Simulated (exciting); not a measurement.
# ZnS: the S K edge from the Bethe–Salpeter equation, part 2 of 3

Aim: the S K absorption edge of ZnS with the electron–hole interaction treated explicitly, and what each term of the kernel does.

exciting sodium; X-ray absorption, core-level Bethe-Salpeter equation, exchange and statically screened direct term, Tamm-Dancoff, all-electron LAPW+lo PBE.

So far. Step 3 (A richer basis for the empty states): Against the first ground state the total energy moves by -11 meV an atom and the gap by 0.00 eV.

The database entry behind the starting cell differs from later determinations by our own check (about 0.1 % short), so it need not match the best structure at ambient conditions.

### 4. Screening, kernels and BSE for S atom 2

The absorber has 4 Zn at 2.34 Å (tetrahedral, site symmetry -43m).

input.xml

```
<input>
  <title>ZnS</title>
  <structure speciespath="." autormt="false" epslat="1.0e-5">
    <crystal>
      <basevect>0.0000000000 5.1060399878 5.1060399878</basevect>
      <basevect>5.1060399878 0.0000000000 5.1060399878</basevect>
      <basevect>5.1060399878 5.1060399878 0.0000000000</basevect>
    </crystal>
    <species speciesfile="Zn.xml" rmt="2.240">
      <atom coord="0.7500000000 0.7500000000 0.7500000000"/>
    </species>
    <species speciesfile="S.xml" rmt="2.049">
      <atom coord="0.0000000000 0.0000000000 0.0000000000"/>
    </species>
  </structure>
  <groundstate do="skip" xctype="GGA_PBE" ngridk="5 5 5" rgkmax="7" gmaxvr="14" nempty="8" swidth="0.001" maxscl="100" epsengy="1e-5"/>
  <xs xstype="BSE" ngridk="5 5 5" ngridq="5 5 5" vkloff="0.097 0.273 0.493" rgkmax="7" nempty="20" gqmax="3" lmaxapwwf="5" lmaxemat="2" broad="0.01654" tevout="true">
    <energywindow intv="87.780 89.397" points="439"/>
    <screening screentype="full" nempty="37"/>
    <BSE xas="true" xasspecies="2" xasatom="1" xasedge="K" bsetype="singlet" nstlxas="1 16"/>
    <qpointset>
      <qpoint>0 0 0</qpoint>
    </qpointset>
    <plan>
      <doonly task="xsgeneigvec"/>
      <doonly task="writepmatxs"/>
      <doonly task="scrgeneigvec"/>
      <doonly task="scrwritepmat"/>
      <doonly task="screen"/>
      <doonly task="scrcoulint"/>
      <doonly task="exccoulint"/>
    </plan>
  </xs>
</input>
```

input.xml for the last start (plan only)

```
  <plan>
    <doonly task="bse"/>
  </plan>
```

Run with:

```
$ OMP_NUM_THREADS=1 mpirun -n 4 exciting
$ OMP_NUM_THREADS=4 exciting
```

Numbers of over 12 decimals in the logs are rounded to 6 here.

Log:

```text
| EXCITING SODIUM started for task xsgeneigvec ( 301)                          =
One-shot GS runs for BSE calculations
One-shot GS runs for k+qmt/2 grids
Info(xsgeneigvec): Generating eigenvectors for Q-point      1
Info(xsgeneigvec): Generation of eigenvectors finished
| EXCITING SODIUM started for task writepmatxs ( 320)                          =
Info(writepmatxs): Momentum matrix elements finished
| EXCITING SODIUM started for task scrgeneigvec ( 401)                         =
One-shot GS runs for BSE calculations
One-shot GS runs for k+qmt/2 grids
Info(xsgeneigvec): Generating eigenvectors for Q-point      1
Using screening GS parameters.
Info(xsgeneigvec): Generation of eigenvectors finished
| EXCITING SODIUM started for task scrwritepmat ( 420)                         =
Info(writepmatxs): Momentum matrix elements finished
Info(scrwritepmat): Momentum matrix elements for screening finished
| EXCITING SODIUM started for task screen ( 430)                               =
Info(screenlauncher): Calculating screening for unshifted q-grid.
Info(screenlauncher): Number of q points:      14
Info(screenlauncher): lowest (partially)  unoccupied state:     13
Info(screenlauncher): highest (partially) occupied state  :     12
Info(screenlauncher): number of occupied states considered:   12
Info(screenlauncher): number of unoccupied states considered:   38
Info(screenlauncher): Starting loop over q-points
Info(screenlauncher): Screening for unshifted q-grid finished
Info(screenlauncher): Screening finished
| EXCITING SODIUM started for task scrcoulint ( 440)                           =
Info(scrcoulintlauncher): Setting up screened Coulomb interaction matrix W.
Info(scrcoulintlauncher): Using momentum transfer vectors from list :   1 to  1
Info(scrcoulintlauncher): Calculating screened Coulomb interaction matrix W
Info(scrcoulintlauncher): Momentum transfer list index: iqmt=  1
Info(scrcoulintlauncher): Momentum transfer: vqmtl=   0.000   0.000   0.000
Info(scrcoulintlauncher): Calculating RR block of W
Info(scrcoulint): Inspecting occupations...
Info(setranges_modxs): Number of non-reduced k-points:      125
Info(setranges_modxs): Number of states considered:       33
Info(setranges_modxs): Number of (partially) occupied states:       10
Info(setranges_modxs): Highest (partially) occupied states:       12
Info(setranges_modxs): Number of (partially) unoccupied states:       21
Info(setranges_modxs): Lowest (partially) unoccupied states:       13
Info(scrcoulint): Selecting transitions...
Info(select_transitions): Inspecting transitions in the  band interval:
  lowest occupied state:   1
  highest occupied state:   2
  lowest unoccupied state:  13
  highest unoccupied state:  28
  Opening gap with a scissor of:      0.000/H      0.000/eV
Info(select_transitions): Number of participating transitions:    4000
Info(scrcoulint): Size of file SCCLI will be about     0.120163 GB
Info(scrcoulint): Using q-grid
Info(scrcoulint): Number of reduced q-points:     14
Info(scrcoulint): Number of non-reduced q-points:    125
Info(scrcoulint): Calculating W(G1,G2,qr) fourier coefficients
Info(scrcoulint): Calculating W matrix elements
Info(scrcoulintlauncher): Screened coulomb interaction finished for iqmt=   1
| EXCITING SODIUM started for task exccoulint ( 441)                           =
Info(exccoulintlauncher): Setting up exchange interaction matrix V.
Info(exccoulintlauncher): Using momentum transfer vectors from list :   1 to  1
Info(exccoulintlauncher):Calculating exchange interaction matrix V
Info(exccoulintlauncher): Momentum transfer list index: iqmt=  1
Info(exccoulintlauncher): Momentum transfer: vqmtl=   0.000   0.000   0.000
Info(exccoulintlauncher): Calculating RR block of V
Info(exccoulint): Inspecting occupations...
Info(setranges_modxs): Number of non-reduced k-points:      125
Info(setranges_modxs): Number of states considered:       33
Info(setranges_modxs): Number of (partially) occupied states:       10
Info(setranges_modxs): Highest (partially) occupied states:       12
Info(setranges_modxs): Number of (partially) unoccupied states:       21
Info(setranges_modxs): Lowest (partially) unoccupied states:       13
Info(exccoulint): Selecting transitions...
Info(select_transitions): Inspecting transitions in the  band interval:
  lowest occupied state:   1
  highest occupied state:   2
  lowest unoccupied state:  13
  highest unoccupied state:  28
  Opening gap with a scissor of:      0.000/H      0.000/eV
Info(select_transitions): Number of participating transitions:    4000
Info(exccoulint): Size of file EXCLI will be about     0.120163 GB
Info(exccoulint): Generating plane wave matrix elements for momentum transfer iqmt=   1
  Timing (in seconds)	   :     241.678
Info(exccoulint): Generating V matrix elements
Info(exccoulint): Zeroing Coulomb potential at G+qmt index:  1
Info(exccoulintlauncher): Exchange interaction finished for iqmt=   1
| EXCITING SODIUM started for task bse ( 445)                                  =
Info(bselauncher): Init time:    0.450700
Info(bselauncher): Setting up and diagonalizing BSE Hamiltonian.
Info(bselauncher): Using momentum transfer vectors from list :   1 to  1
Info(bselauncher): Distributing qmt-points over   1 processes.
Info(bselauncher): BSE type: singlet
Info(bselauncher): Momentum transfer list index: iqmt=  1
Info(bselauncher): Momentum transfer: vqmtl=   0.000   0.000   0.000
Info(bse): Inspecting occupations...
Info(setranges_modxs): Number of non-reduced k-points:      125
Info(setranges_modxs): Number of states considered:       33
Info(setranges_modxs): Number of (partially) occupied states:       10
Info(setranges_modxs): Highest (partially) occupied states:       12
Info(setranges_modxs): Number of (partially) unoccupied states:       21
Info(setranges_modxs): Lowest (partially) unoccupied states:       13
Info(select_transitions): Inspecting transitions in the  band interval:
  lowest occupied state:   1
  highest occupied state:   2
  lowest unoccupied state:  13
  highest unoccupied state:  28
  Opening gap with a scissor of:      0.000/H      0.000/eV
Info(select_transitions): Number of participating transitions:    4000
Info(bse): Selecting transitions...
Info(bse):bsegap (eV):  2401.143771
Info(bse): Assembling BSE matrix
  RR/RA blocks of global BSE-Hamiltonian:
  Size of the Hamiltonian:    4000
  Number of k-points:     125
  Distributing matrix to   1 processes
  Local matrix shape   4000 x  4000
Info(bse): max local RAM needed for BSE matrices ~     0.238419 GB
Info(setup_bse_block): Setting up RR part of hamiltonian
Info(setup_bse_block): Singlet spin state
Info(bse): Diagonalizing RR Hamiltonian (TDA)
Info(bse): Invoking Lapack routine ZHEEVR
      4000 eigen solutions found in the interval:
         i1=       1 i2=    4000
Info(bse): Writing excition energies and oscillator strengths to text file.
Info(makespectrum_dist): Making spectrum using formula for coupling with time reversed AR basis.
Info(makespectrum_dist): Using formalism for vanishing momentum transfer.
Info(writederived): Writing quantities derived from the macroscopic dielectric function.
Info(bselauncher): Spectrum finished for iqmt=  1
Info(bselauncher): All done for BSE type singlet
```

Elapsed: 11 min, on 4 MPI ranks of Arm Neoverse V1, shared host.

Wall time by task: xsgeneigvec 3.7 s, writepmatxs 6 s, scrgeneigvec 2.9 s, scrwritepmat 1.7 s, screen 95 s, scrcoulint 4.2 min, exccoulint 4 min, bse 32 s.

The S K spectrum of S atom 2 (energy from the Kohn–Sham onset, core level to the lowest empty state found on the meshes used, 2400.62 eV; the ground-state mesh sets it, and the shifted mesh has its lowest transition 0.52 eV above it; Im ε scaled to the maximum of the singlet run; cut below the end of the band set):

| E (eV) | Im ε |
| --- | --- |
| -3.0 | 0.02 |
| -2.0 | 0.04 |
| -1.0 | 0.08 |
| 0.0 | 0.27 |
| 1.0 | 1.00 |
| 2.0 | 0.60 |
| 3.0 | 0.54 |
| 4.0 | 0.41 |
| 5.0 | 0.46 |
| 6.0 | 0.37 |
| 7.0 | 0.27 |
| 8.0 | 0.26 |
| 9.0 | 0.22 |
| 10.0 | 0.13 |
| 11.0 | 0.19 |
| 12.0 | 0.25 |
| 13.0 | 0.27 |
| 14.0 | 0.25 |
| 15.0 | 0.23 |
| 16.0 | 0.22 |
| 17.0 | 0.15 |
| 18.0 | 0.13 |
| 19.0 | 0.13 |

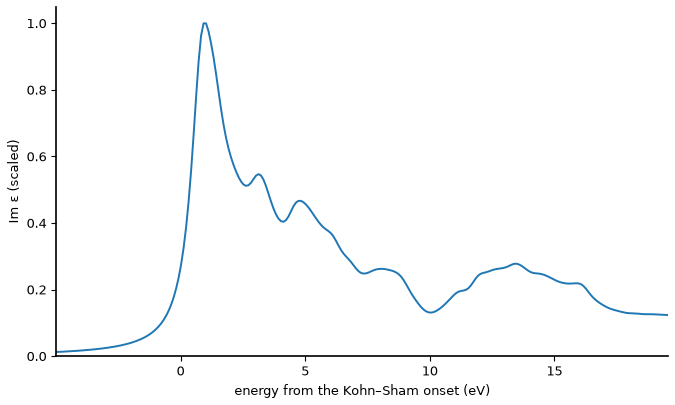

The S K edge of S atom 2.

Maxima (height): 0.9 eV (1.00), 3.1 eV (0.55), 4.7 eV (0.47), 8.0 eV (0.26) and 13.5 eV (0.28).

The Hamiltonian has 4000 rows. The lowest groups of eigenvalues and the brightest ones, on the scale above (the program counts from the shifted mesh's onset, 0.52 eV higher). Core spinors bring spin-forbidden partners, so dark means forbidden by spin or by symmetry, and the shifted mesh splits states that symmetry would keep together:

| energy (eV) | states within 10 meV | relative strength |
| --- | --- | --- |
| -0.066 | 2 | 0.032 |
| 0.344 | 2 | 0.12 |
| 0.611 | 2 | 0.38 |
| 0.766 | 2 | 0.73 |
| 0.821 | 2 | 1.00 |
| 0.892 | 2 | 0.81 |
| 0.953 | 2 | 0.46 |
| 1.278 | 2 | 0.31 |
| 3.114 | 2 | 0.33 |

### 5. Independent particles

Edit input.xml of step 4 so:

```diff
@@ -19,3 +19,3 @@
     <screening screentype="full" nempty="37"/>
-    <BSE xas="true" xasspecies="2" xasatom="1" xasedge="K" bsetype="singlet" nstlxas="1 16"/>
+    <BSE xas="true" xasspecies="2" xasatom="1" xasedge="K" bsetype="IP" nstlxas="1 16"/>
     <qpointset>
@@ -24,9 +24,3 @@
     <plan>
-      <doonly task="xsgeneigvec"/>
-      <doonly task="writepmatxs"/>
-      <doonly task="scrgeneigvec"/>
-      <doonly task="scrwritepmat"/>
-      <doonly task="screen"/>
-      <doonly task="scrcoulint"/>
-      <doonly task="exccoulint"/>
+      <doonly task="bse"/>
     </plan>
```

Run with:

```
$ OMP_NUM_THREADS=4 exciting
```

Log:

```text
| EXCITING SODIUM started for task bse ( 445)                                  =
Info(bselauncher): Init time:    0.449932
Info(bselauncher): Setting up and diagonalizing BSE Hamiltonian.
Info(bselauncher): Using momentum transfer vectors from list :   1 to  1
Info(bselauncher): Distributing qmt-points over   1 processes.
Info(bselauncher): BSE type: IP
Info(bselauncher): Momentum transfer list index: iqmt=  1
Info(bselauncher): Momentum transfer: vqmtl=   0.000   0.000   0.000
Info(bse): Inspecting occupations...
Info(setranges_modxs): Number of non-reduced k-points:      125
[...]
highest unoccupied state:  28
  Opening gap with a scissor of:      0.000/H      0.000/eV
Info(select_transitions): Number of participating transitions:    4000
Info(bse): Selecting transitions...
Info(bse):bsegap (eV):  2401.143771
Info(bse): IP requested, nothing much to do
Info(bse): Writing excition energies and oscillator strengths to text file.
Info(makespectrum_dist): Making spectrum using formula for coupling with time reversed AR basis.
Info(makespectrum_dist): Using formalism for vanishing momentum transfer.
Info(writederived): Writing quantities derived from the macroscopic dielectric function.
Info(bselauncher): Spectrum finished for iqmt=  1
Info(bselauncher): All done for BSE type IP
```

Wall time 1.5 s (4 threads).

Maxima (height): 2.7 eV (0.42), 4.0 eV (0.47), 6.6 eV (0.46), 9.1 eV (0.37) and 16.6 eV (0.36); 2 lower ones aren't listed. The spectrum differs from the singlet run by 62 % r.m.s. The highest maximum lies at 4.0 eV (0.47), against 0.9 eV (1.00).

### 6. Exchange alone

Edit input.xml of step 5 so:

```diff
@@ -19,3 +19,3 @@
     <screening screentype="full" nempty="37"/>
-    <BSE xas="true" xasspecies="2" xasatom="1" xasedge="K" bsetype="IP" nstlxas="1 16"/>
+    <BSE xas="true" xasspecies="2" xasatom="1" xasedge="K" bsetype="RPA" nstlxas="1 16"/>
     <qpointset>
```

Run with:

```
$ OMP_NUM_THREADS=4 exciting
```

Log:

```text
| EXCITING SODIUM started for task bse ( 445)                                  =
Info(bselauncher): Init time:    0.450838
Info(bselauncher): Setting up and diagonalizing BSE Hamiltonian.
Info(bselauncher): Using momentum transfer vectors from list :   1 to  1
Info(bselauncher): Distributing qmt-points over   1 processes.
Info(bselauncher): BSE type: RPA
Info(bselauncher): Momentum transfer list index: iqmt=  1
Info(bselauncher): Momentum transfer: vqmtl=   0.000   0.000   0.000
Info(bse): Inspecting occupations...
Info(setranges_modxs): Number of non-reduced k-points:      125
[...]
Info(setup_bse_block): Setting up RR part of hamiltonian
Info(setup_bse_block): Using RPA approximation
Info(bse): Diagonalizing RR Hamiltonian (TDA)
Info(bse): Invoking Lapack routine ZHEEVR
      4000 eigen solutions found in the interval:
         i1=       1 i2=    4000
Info(bse): Writing excition energies and oscillator strengths to text file.
Info(makespectrum_dist): Making spectrum using formula for coupling with time reversed AR basis.
Info(makespectrum_dist): Using formalism for vanishing momentum transfer.
Info(writederived): Writing quantities derived from the macroscopic dielectric function.
Info(bselauncher): Spectrum finished for iqmt=  1
Info(bselauncher): All done for BSE type RPA
```

Elapsed: 33 s, on 4 threads.

Maxima (height): 2.7 eV (0.42), 4.0 eV (0.47), 6.6 eV (0.46), 9.1 eV (0.37) and 16.6 eV (0.36); 2 lower ones aren't listed. The spectrum is that of the independent-particle run within 1 %.

### 7. Direct term alone

Edit input.xml of step 6 so:

```diff
@@ -19,3 +19,3 @@
     <screening screentype="full" nempty="37"/>
-    <BSE xas="true" xasspecies="2" xasatom="1" xasedge="K" bsetype="RPA" nstlxas="1 16"/>
+    <BSE xas="true" xasspecies="2" xasatom="1" xasedge="K" bsetype="triplet" nstlxas="1 16"/>
     <qpointset>
```

Run with:

```
$ OMP_NUM_THREADS=4 exciting
```

Log:

```text
| EXCITING SODIUM started for task bse ( 445)                                  =
Info(bselauncher): Init time:    0.450914
Info(bselauncher): Setting up and diagonalizing BSE Hamiltonian.
Info(bselauncher): Using momentum transfer vectors from list :   1 to  1
Info(bselauncher): Distributing qmt-points over   1 processes.
Info(bselauncher): BSE type: triplet
Info(bselauncher): Momentum transfer list index: iqmt=  1
Info(bselauncher): Momentum transfer: vqmtl=   0.000   0.000   0.000
Info(bse): Inspecting occupations...
[...]
Info(setup_bse_block): Setting up RR part of hamiltonian
Info(setup_bse_block): Triplet spin state
Info(bse): Diagonalizing RR Hamiltonian (TDA)
Info(bse): Invoking Lapack routine ZHEEVR
      4000 eigen solutions found in the interval:
         i1=       1 i2=    4000
Info(bse): Writing excition energies and oscillator strengths to text file.
Info(makespectrum_dist): Making spectrum using formula for coupling with time reversed AR basis.
Info(makespectrum_dist): Using formalism for vanishing momentum transfer.
Info(writederived): Writing quantities derived from the macroscopic dielectric function.
Info(bselauncher): Spectrum finished for iqmt=  1
Info(bselauncher): All done for BSE type triplet
```

It took 32 s on 4 threads.

Maxima (height): 0.9 eV (1.00), 3.1 eV (0.55), 4.7 eV (0.47), 8.0 eV (0.26) and 13.5 eV (0.28). The spectrum is that of the singlet run within 1 %.

(Part 2 of 3 ends here.)

[Banner, clock and machine lines of the logs are left out without a mark of their own.]

[Logs are printed without paths, hosts, clocks, repeated set-up lines and the standing remarks that a program may print on its own settings, such as how far it seeks lower states.]

[Hosts, paths, dates, database ids (printed as entryN), source tags and the programs' standing remarks are cut or masked in the printed files.]
